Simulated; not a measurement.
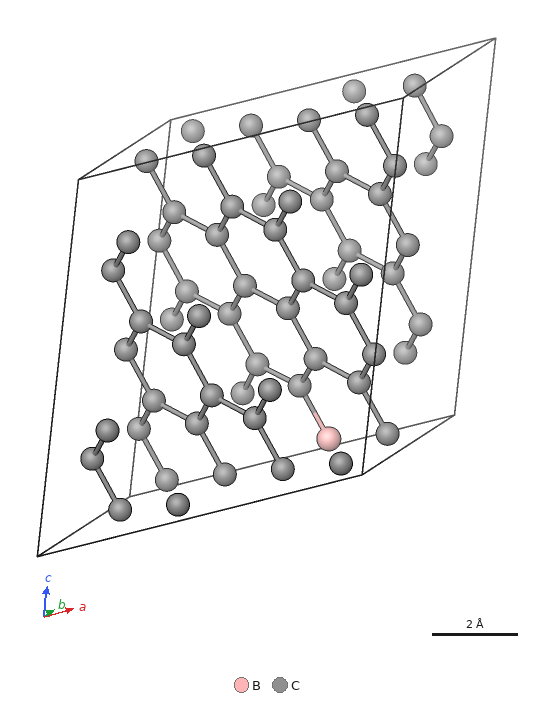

Figure 1. The input geometry (ball-and-stick view of the cell of the calculation, seen slightly off an axis). An atom can appear more than once, as a periodic image.

BC63: single-point calculation (part 1 of 2)

System: BC63 (defect cell, 64 atoms in the cell).
Method: DFT PBE, scalar-relativistic, plane waves, PAW, spin-polarised.

The structure derives from an entry of the Crystallography Open Database.

**Input**
```yaml
crystal:
  lattice:
    - [0.0, -4.254, -6.696]
    - [-4.912, 4.254, -6.696]
    - [4.912, 4.254, -6.696]
  atoms:
    - { symbol: B, position: [0.6670191656, 0.7917151575, 0.0419445009] }
    - { symbol: C, position: [0.4153815846, 0.790400599, 0.2945225813] }
    - { symbol: C, position: [0.1666646529, 0.7917993523, 0.5417543962] }
    - { symbol: C, position: [0.9195684993, 0.7903575532, 0.7904939644] }
    - { symbol: C, position: [0.4182315999, 0.5412236653, 0.0414244815] }
    - { symbol: C, position: [0.1682327111, 0.5411934467, 0.2913760672] }
    - { symbol: C, position: [0.9181813394, 0.541190367, 0.541408019] }
    - { symbol: C, position: [0.6681794317, 0.5412694962, 0.7914656988] }
    - { symbol: C, position: [0.1667420899, 0.291587692, 0.0419806356] }
    - { symbol: C, position: [0.9167162814, 0.2922055276, 0.2914905456] }
    - { symbol: C, position: [0.6670722412, 0.2915430896, 0.5416852037] }
    - { symbol: C, position: [0.4166629211, 0.2919401117, 0.7916503958] }
    - { symbol: C, position: [0.9179840178, 0.0410269261, 0.0412566045] }
    - { symbol: C, position: [0.6675141697, 0.040830875, 0.2910304678] }
    - { symbol: C, position: [0.417708688, 0.0409745449, 0.5411142552] }
    - { symbol: C, position: [0.1681682811, 0.041151862, 0.7913584779] }
    - { symbol: C, position: [0.1684136015, 0.7913189742, 0.0415143067] }
    - { symbol: C, position: [0.9180711289, 0.791111017, 0.2912619882] }
    - { symbol: C, position: [0.6679620011, 0.7910610202, 0.541263098] }
    - { symbol: C, position: [0.4182574779, 0.791245675, 0.7914317256] }
    - { symbol: C, position: [0.9195383502, 0.5402783384, 0.0405825407] }
    - { symbol: C, position: [0.6657312247, 0.540164467, 0.2944058941] }
    - { symbol: C, position: [0.4165650254, 0.5414048515, 0.5421810464] }
    - { symbol: C, position: [0.1673823495, 0.5413247297, 0.7915036986] }
    - { symbol: C, position: [0.6678275068, 0.2909986281, 0.0411823177] }
    - { symbol: C, position: [0.4176690691, 0.2908935446, 0.2911481827] }
    - { symbol: C, position: [0.1679136581, 0.2910806925, 0.5412844698] }
    - { symbol: C, position: [0.9180894862, 0.2911583109, 0.7913501203] }
    - { symbol: C, position: [0.4154447317, 0.0442731116, 0.0406689788] }
    - { symbol: C, position: [0.1674678573, 0.0414225983, 0.2915773299] }
    - { symbol: C, position: [0.9167055226, 0.0412790761, 0.5424704006] }
    - { symbol: C, position: [0.6658147976, 0.0442206752, 0.7903957009] }
    - { symbol: C, position: [0.332973386, 0.9585751955, 0.2088373285] }
    - { symbol: C, position: [0.0834839495, 0.9582522739, 0.4587295451] }
    - { symbol: C, position: [0.8335928959, 0.9585476474, 0.7082643419] }
    - { symbol: C, position: [0.5799165475, 0.9654231615, 0.9552428593] }
    - { symbol: C, position: [0.0849434188, 0.7080235851, 0.2081525555] }
    - { symbol: C, position: [0.8346517356, 0.7078632627, 0.4580232364] }
    - { symbol: C, position: [0.5847130447, 0.7079068709, 0.7081098318] }
    - { symbol: C, position: [0.3351088525, 0.708104611, 0.9582991357] }
    - { symbol: C, position: [0.8335459247, 0.4579988791, 0.2087539367] }
    - { symbol: C, position: [0.5830668609, 0.4573398721, 0.4597694253] }
    - { symbol: C, position: [0.3332894247, 0.4583194277, 0.7085635403] }
    - { symbol: C, position: [0.0846501688, 0.4572625811, 0.9583693854] }
    - { symbol: C, position: [0.5841192562, 0.2075102912, 0.207786015] }
    - { symbol: C, position: [0.334340485, 0.2076523742, 0.4578556877] }
    - { symbol: C, position: [0.0846519496, 0.2078572406, 0.7080238643] }
    - { symbol: C, position: [0.8345230376, 0.2077579112, 0.9579882024] }
    - { symbol: C, position: [0.8342468463, 0.9575737595, 0.2077699146] }
    - { symbol: C, position: [0.5842065252, 0.95763188, 0.4577500529] }
    - { symbol: C, position: [0.3346079619, 0.9578106074, 0.708049801] }
    - { symbol: C, position: [0.0848751541, 0.9579282464, 0.958181417] }
    - { symbol: C, position: [0.5798223524, 0.7050220528, 0.2155967049] }
    - { symbol: C, position: [0.332124242, 0.7081488274, 0.4598941823] }
    - { symbol: C, position: [0.08463947, 0.7081728477, 0.7074345655] }
    - { symbol: C, position: [0.8404178098, 0.705005511, 0.9551757153] }
    - { symbol: C, position: [0.334603171, 0.4578528253, 0.2080012475] }
    - { symbol: C, position: [0.0847130929, 0.4578527837, 0.458092735] }
    - { symbol: C, position: [0.8347336322, 0.4579245567, 0.7081249904] }
    - { symbol: C, position: [0.584645245, 0.4578810816, 0.9580630757] }
    - { symbol: C, position: [0.0835510679, 0.2085442272, 0.2083864512] }
    - { symbol: C, position: [0.8330403503, 0.2086122893, 0.4587700801] }
    - { symbol: C, position: [0.5831566048, 0.209602935, 0.7075295737] }
    - { symbol: C, position: [0.3322297118, 0.2096810664, 0.958403057] }
magnetization:
  spin_polarized: true
basis:
  ecutwfc: 420
  fft_grid_basis: typed
kpoints:
  mp_grid: { grid: [2, 2, 2] }
hamiltonian:
  xc: pbe
  pseudopotentials: { kind: paw }
scf:
  occupations: { method: gaussian, width: 0.05 }
  n_extra_bands: 23
output:
  forces: true
  stress: false
  eigenvalues: true
  bader: false
  write_density: false
  volumetric_format: npy
  populations: true
  band_densities:
    - { e_range: [-0.25, 0.25] }
    - { e_range: [-1.2, 0.0] }
    - { e_range: [0.0, 1.2] }
  dos:
    e_range: [-30, 8]
    de: 0.02
    method: { smearing: { sigma: 0.03, scheme: gaussian } }
    projected: { site_lists: { B: [B], C: [C] } }
checkpoint:
  read: start.run
  write: ck
  compress: false
  write_wavefunctions: false
  write_every: 100000
```

Launch command:
```bash
dft run input.yaml --threads 4 --pin off --max-ram 10240MiB --backend cpu --events-out ev --progress --plain --runs-dir out
```

**Log**
```
Warning: checkpoint.read: spin seed differs: saved 76c25ebded23…, current ec00cef56297…; the loaded state replaces the seed-built initial guess (but the starting_ns of a DFT+U solve that opens without the state's occupation matrices), so the run may converge into the producing seed's basin, or, where the symmetry group that follows from this deck's starting moments and starting_ns does not hold the saved magnetisation, lose that magnetisation at its first build. Where atoms have moved since the state was saved, this difference can also decide whether moments are moved with them. A self-consistent run of this deck without the state starts from its starting moments and, under a DFT+U term, its starting_ns
scf.n_extra_bands = 23 over 128 filled bands (N_el = 255.0): the run solves 151 bands
Engine: dft, aarch64-unknown-linux-gnu
Pseudopotentials: kind: paw
Pseudopotential: B, paw, valence charge 3, recommended cutoff 420 eV (normal), B.paw
Pseudopotential: C, paw, valence charge 4, recommended cutoff 420 eV (normal), C.paw
Functional definition: PBE
  parameter kappa = 0.804
  parameter beta = 0.06672455060314922
  exchange = pbe_x(kappa = kappa, mu = beta*pi^2/3)
  correlation = pbe_c(beta = beta)
Crystal: 64 atoms, lattice volume = 559.669 Å³
Basis set: ecut = 420 eV, 10989 PW (Γ), exchange–correlation on 108×128×128 points (8 copies of the dense FFT grid, shifted against one another)
Bands: 151, of which v1, the nominal top of the filled ones, is band 128 counted from 1 (127 counted from 0)
Symmetry: 1 space group operations
Space group: P1 (ITA 1), of the structure as read, at distance tolerance 8.2e-5 Å
k-points: 8
Non-local potential: B, projectors of the file, l = 0: 2, l = 1: 2, l = 2: 1
Non-local potential: C, projectors of the file, l = 0: 2, l = 1: 2, l = 2: 1
PAW form: soft (Blöchl's): semilocal exchange-correlation on the pseudo side does not see the compensation charge
PAW one-centre angular grid: B, 110 points (default); XC on 64 Gauss nodes
PAW one-centre angular grid: C, 110 points (default); XC on 64 Gauss nodes
Initial density: read from a saved state, or passed on in memory by an earlier SCF of this step, an earlier step, the calling program or the single point that the run made first
Stability of the state it starts from, as read at its close in the collinear treatment: not read negative (Ritz values of 1 − χ₀K, real part plus size of imaginary part, from 0.43 to 0.72, by its mixing steps under no symmetry); its run was given moments
Initial wavefunctions: pseudopotential atomic-orbital guess
Functional: x = pbe(κ = 0.804, μ = 0.2195149727645171), c = pbe(β = 0.06672455060314922)
iter 1 solved again at ethr=3.24e-8 eV; its pass at ethr=3.10e-3 eV (dr2=8.25e-5 eV) is discarded
SCF iter   1: F=—  HF=-15963.003720 eV  |F-HF|=—  |Δ(HF+E_count)|=         —  Δρ=3.30e-7 (↑2.87e-7 ↓3.30e-7)  dr2=1.29e-9  dr2_m=1.58e-10  M=0.000 μB ∫|m|=0.000 μB  β_m=0.30  ethr=3.24e-8  ⟨swp⟩=6.2  Hψ=21412  notcnv=0
eigensolver tolerance schedule: the retry pair's looser diagonalisation over-reported the residual by 63951.21 of it (diagonalisation noise at 2.01 of the residual, at the tolerance the schedule requests for it); recorded, not acted on — ethr = c·dr2/N_el stays at c = 1.0e-1
preconditioner: auto → Resta (q_TF=auto, 2.393 Å⁻¹)  ε∞=5.1  [insulator: Δε(μ)=0.101 eV  Ē_g=12.307 eV  σ=0.050 eV  W_gap=0.57  n_scr=132 (ndim 8)  ℏωp=25.1 eV  f_vac=0.001  D(μ)=7.41/eV (n_scr^D=30)  ε∞_Penn≈5.1]
spin=Collinear: Resta preconditioning applied to the charge; magnetization (m = ρ↑ − ρ↓) channel mixes plain (no charge-response kernel on spin).
SCF iter   2: F=-15963.003709 eV  HF=-15963.003709 eV  |F-HF|=9.09e-11  |Δ(HF+E_count)|=   1.12e-5  Δρ=1.89e-7 (↑1.75e-7 ↓1.89e-7)  dr2=1.95e-10  dr2_m=1.37e-10  M=0.000 μB ∫|m|=0.000 μB  ethr=1.00e-12  ⟨swp⟩=13.5  Hψ=10635  notcnv=0
SCF 1 converged in 2 iterations: F = -15963.003709 eV  dr2 = 1.95e-10
  greatest PAW one-centre occupation: 0.686 electrons in one spin orbital (limit 2), on the C atom at site 52 (counted from 0), in its partial waves of l = 0
SCF converged after 2 iterations
Magnetization: 0.0001 μB (127.5001 up, 127.4999 down)
Absolute magnetization: 0.0002 μB (∫|ρ↑−ρ↓|, with the PAW one-centre terms)
Spin contamination: 0.0000 ħ² per cell (⟨S²⟩ above its minimum at these occupations)
Per-site moments (μB) at R_I (Å): [(3.5396506739882374e-6, 0.6086912732547095), (-7.0985530476815e-7, 0.5770221059362606), (-1.1624936403058184e-6, 0.5807898029402964), (-1.076260588671333e-6, 0.5779279425648766), (-1.1554496870562265e-7, 0.5845470486180459), (-1.0007077206282262e-7, 0.5844915927496378), (-5.638343761012853e-8, 0.584664140414086), (-1.434162826960869e-7, 0.5847610677520528), (-1.1613500321128356e-6, 0.5807909546258051), (-1.065436295500791e-6, 0.5819518802594402), (-1.4632823792159751e-6, 0.5819878043605795), (2.9283858479747635e-7, 0.5839793618893611), (-4.3320214033554637e-8, 0.5844575013055437), (-1.4612953769965672e-7, 0.5847796762695572), (-1.5089591144999234e-7, 0.5846995718501037), (-1.0048543080931797e-7, 0.5844976166478623), (-1.2187822082082914e-7, 0.5845595056941183), (-4.2806143364003074e-8, 0.5844644047515518), (-1.244045847640753e-7, 0.5845639729165635), (-1.1613251868230965e-7, 0.5845443689892884), (-1.0734160709170498e-6, 0.5780726368008122), (-5.018113836997486e-7, 0.5786260241894734), (2.8639786702513805e-7, 0.5839004218545158), (-4.0015573078901545e-7, 0.5823265575931511), (-1.2458166143737905e-7, 0.5845692838560701), (-1.507909723663551e-7, 0.5846838936105069), (-1.1505199138622405e-7, 0.5848395110692127), (-5.665224568751837e-8, 0.5846731428969828), (-7.047191703566514e-7, 0.5770326883533563), (-1.1828045015475908e-6, 0.5809936860982505), (-1.0659141355811897e-6, 0.581898067377776), (-4.960033438941973e-7, 0.5785792557578803), (3.0492511102354917e-6, 0.5809936860982505), (6.253791160578848e-6, 0.583949820488247), (4.1579689753609254e-6, 0.581898067377776), (3.4368141307837563e-6, 0.5770326883533563), (6.409681767450166e-8, 0.5844644047515518), (1.0420436742347562e-7, 0.5845639729165635), (7.959893336167131e-8, 0.5845443689892884), (4.574505171860522e-8, 0.5845595056941183), (4.17125112126347e-6, 0.5819518802594402), (1.6945006420725202e-6, 0.5804533398588528), (5.177918320725388e-6, 0.5823265575931511), (2.0036709139471457e-6, 0.5796760279510997), (3.0479614252850066e-7, 0.5846838936105069), (1.8424821272726306e-8, 0.5848395110692127), (1.5513471790164594e-8, 0.5846731428969828), (1.0458225411365071e-7, 0.5845692838560701), (6.178177236834138e-8, 0.5847796762695572), (3.0517099969589326e-7, 0.5846995718501037), (1.0640257310234735e-7, 0.5844976166478623), (6.453599774330836e-8, 0.5844575013055437), (3.4540801479097983e-6, 0.5770221059362606), (2.0365751989138653e-6, 0.5804955309712824), (2.0069869439259923e-6, 0.5796315427176078), (4.832458259154844e-6, 0.5779279425648766), (1.0667954871387884e-7, 0.5844915927496378), (1.5179907741775896e-8, 0.584664140414086), (1.4486548747606511e-7, 0.5847610677520528), (7.922112161782622e-8, 0.5845470486180459), (6.232678936643032e-6, 0.5838509681009896), (5.055220641134792e-6, 0.5822590684309585), (1.6981600589416754e-6, 0.5805337681625933), (2.032343741387611e-6, 0.5805661384763362)]
Free energy (F): -15963.003709 eV
Harris-Foulkes:  -15963.003709 eV  (|F-HF|=9.09e-11)
Internal energy: -15962.994443 eV  (E = F + TS)
E sigma→0 (E₀):  -15962.999076 eV
Entropy (-TS):   -0.009266 eV (-0.145 meV/atom)
Fermi energy:    6.469770 eV
--- Per-component energies (eV) ---
  E_band       = -521.922037
  E_kinetic    = 5809.321045
  E_local      = -9736.042071  (includes V_loc(G=0)·N_el)
  E_nonlocal   = 1741.585428
  E_hartree    = 2946.325501
  E_xc         = -3065.669276
  E_vxc        = -3794.639659  (∫ρ·V_xc dr)
  E_paw        = -6340.261279  (= ΣΔE_a)
  E_vpaw       = -434.797584  (= ΣTr[D̂ρ^β])
  E_aug_tail   = 0.000483  (compensation charges beyond the density's cutoff)
  E_ewald      = -7318.254273
  E_smearing   = -0.009266  (= −TS)
  E_closure    = 0.000000  (closes the sum)
  Σ components = -15963.003709   (vs F -15963.003709, Δ=0.00e0)
```

The run behind this (64 atoms in its input, 2 SCF iterations) needed 35 s (wall time) on 4 threads of Arm Neoverse V2, with a peak memory of 2.8 GiB. The host was shared, so the time is rough. The program was a development build.
